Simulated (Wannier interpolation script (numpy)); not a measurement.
# Spin Hall conductivity of YHg by two programs

YHg in the cubic space group Pm3̄m, a = 3.680 Å. The same cell went through two programs with PBE and spin–orbit coupling: the unnamed code with PAW potentials and a cutoff of 420 eV, Quantum ESPRESSO with norm-conserving potentials and 830 eV. Both sets of Wannier functions (4 × 4 × 4 k-points) were summed by one script, so the plot compares the states and their Wannier functions, not the sum. σ^z_xy is the flow along x of spin along z, driven by a field along y. Values are in (ħ/e) S/cm and double in the other common unit, ħ/2e.

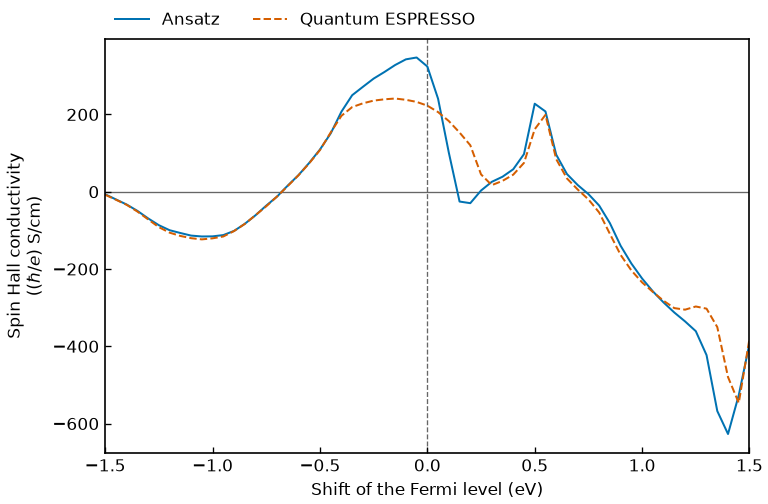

At the Fermi level the spin Hall conductivity σ^z_xy is 324 with the unnamed code and 223 (ħ/e) S/cm with Quantum ESPRESSO. Over the range shown the curves lie at most 217 (ħ/e) S/cm apart, at +1.35 eV, or 35 % of the largest value. Impurity scattering (skew scattering, side jump) isn't included. Whether YHg has this structure at room temperature isn't tested here.

Values given without a source come from calculations.

Measured cost of this study's runs, whether or not they are used above (PBE, spin-orbit, YHg, 2 atoms), on shared hosts:

| program | run | k-mesh | cutoff | hardware | wall time |
| --- | --- | --- | --- | --- | --- |
| Wannier interpolation script | sums over meshes up to 68×68×68 | 4×4×4 | 420 eV | 2 threads of Arm Neoverse V1 | 51 s |
| Quantum ESPRESSO's pw.x | SCF | 6×6×6 | 829.9 eV | 2 MPI ranks of Arm Neoverse V1 | 49 s |
| Quantum ESPRESSO's pw.x | states at fixed density | 4×4×4 | 829.9 eV | 2 MPI ranks of Arm Neoverse V1 | 3.7 min |
| Wannier interpolation script | sums over meshes up to 68×68×68 | 4×4×4 | 829.9 eV | 2 threads of Arm Neoverse V1 | 37 s |

Each time is that of one step. Some steps read the files of earlier runs, which need not all be listed here.
